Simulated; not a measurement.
# A sum rule for RbBr

RbBr, cubic, space group Fm3̄m (No. 225); a = 6.854 Å. The program computed the response with PBE, from independent transitions between the bands, on a mesh of 6 × 6 × 6 k-points, with Gaussian lines of 0.47 eV full width.

All transitions between bands add to the electrons' share of the dielectric constant, ε∞, each weighted by the inverse of its energy.

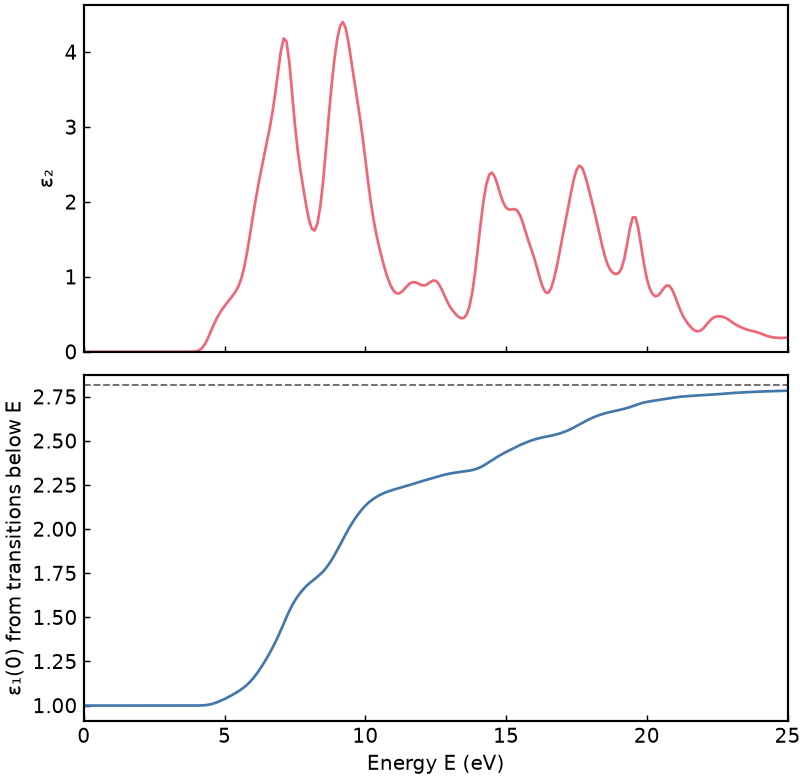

The lower curve adds up the transitions by ε₁(0) = 1 + (2/π) ∫ ε₂(E)/E dE, from zero to the energy on the axis. The dashed line marks where the run's own curve of ε₁ starts, 2.82. Half of what exceeds 1 is reached at 9.1 eV; transitions above 12 eV add 0.55. The integral ends at 2.78, so a small part comes from transitions beyond the plot. Weighted with E instead of 1/E, the same integral counts electrons: up to 25 eV it comes to 13.5 electrons for each RbBr.

Without local fields ε∞ as a rule comes out larger than with them. The attraction between electron and hole is left out; with a gap this wide it binds excitons that shape the first part of a measured spectrum. PBE as a rule gives too small a gap, and with it too large a dielectric constant.

Run time: 1.3 s on 16 threads of Arm Neoverse V2, shared host (SCF and optical response, PBE, RbBr, 2 atoms, k-mesh 6×6×6, cutoff 420 eV, dense mesh 6×6×6).
